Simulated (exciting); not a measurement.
Consider BeF2, space group P3_121.

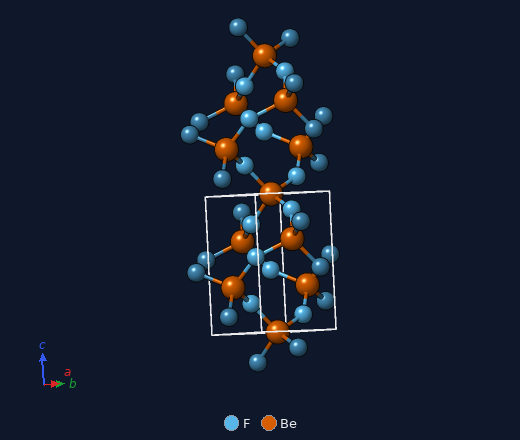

The structure (fluorine blue, beryllium orange). 1×1×2 cells are drawn. Some periodic images of atoms are drawn too.

```xyz
9
Lattice="4.6880 0.0000 0.0000 -2.3440 4.0599 0.0000 0.0000 0.0000 5.1850" Properties=species:S:1:pos:R:3 pbc="T T T"
F     0.7313    3.4509    0.6239
F    -1.0103    2.9678    2.3523
F     0.2789    1.7011    4.0806
F     2.6229    2.3588    4.5611
F     3.0753    0.6090    2.8327
F     1.3337    1.0921    1.1044
Be    1.2423    2.1518    0.0000
Be   -1.1017    1.9082    3.4567
Be    2.2034    0.0000    1.7283
```

Absorber: atom 7, with 4 F at 1.53 Å (tetrahedral, site symmetry 2). Method: exciting, all-electron LAPW+lo, LDA, exchange and screened direct term (singlet BSE), 3×3×3 shifted k points, 34 conduction bands, |G+q| up to 3 bohr⁻¹, full RPA screening with nempty = 64, Lorentzian half width 0.45 eV.

Question: Predict the Be K near-edge structure at this level.

Bound core exciton? Yes on this mesh: the first bright state (over 5 % of the brightest) lies at -1.38 eV from the Kohn–Sham onset and at -1.76 eV from the lowest bare transition of its own mesh; weaker or dark states reach down to -2.22 eV. Maxima (height): -1.2 eV (1.00).

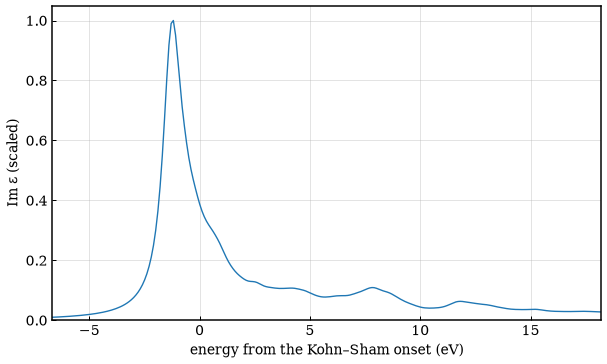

Energy from the Kohn–Sham onset, core level to the lowest empty state found on the meshes used; Im ε in relative units.

A mesh of 27 points doesn't converge binding energies, and fine structure above the first lines is partly noise of the mesh. The kernel cutoff is low for a compact core orbital, so the effect of exchange is a lower bound. The zero comes from the unshifted 4×4×3 ground-state mesh; it is exact only where the band minimum lies on that mesh. The Kohn–Sham onset, 102 eV, is no photon energy (tabulated edge of the element: 111.5 eV): the scale needs a rigid shift. Bands and screening come from semilocal DFT, whose small gap overscreens. Vibrations and energy-dependent lifetimes are left out. The structure is a published determination, not relaxed.

What the underlying runs cost (exciting, LDA, LAPW, BeF2, 9 atoms), all on 4 MPI ranks of Intel Xeon at 2.50GHz (Skylake/Cascade Lake), shared host:

| run | k-mesh | empty bands | wall time |
| --- | --- | --- | --- |
| SCF | 4×4×3 | – | 3.5 min |
| core-level BSE | 3×3×3 | 34 | 24 min |

Each time is that of one step. Some steps read the files of earlier runs, which need not all be listed here.

[Banner, clock and machine lines of the logs are left out without a mark of their own.]

[Logs are printed without paths, hosts, clocks, repeated set-up lines and the standing remarks that a program may print on its own settings, such as how far it seeks lower states.]

[Hosts, paths, dates, database ids (printed as entryN), source tags and the programs' standing remarks are cut or masked in the printed files.]
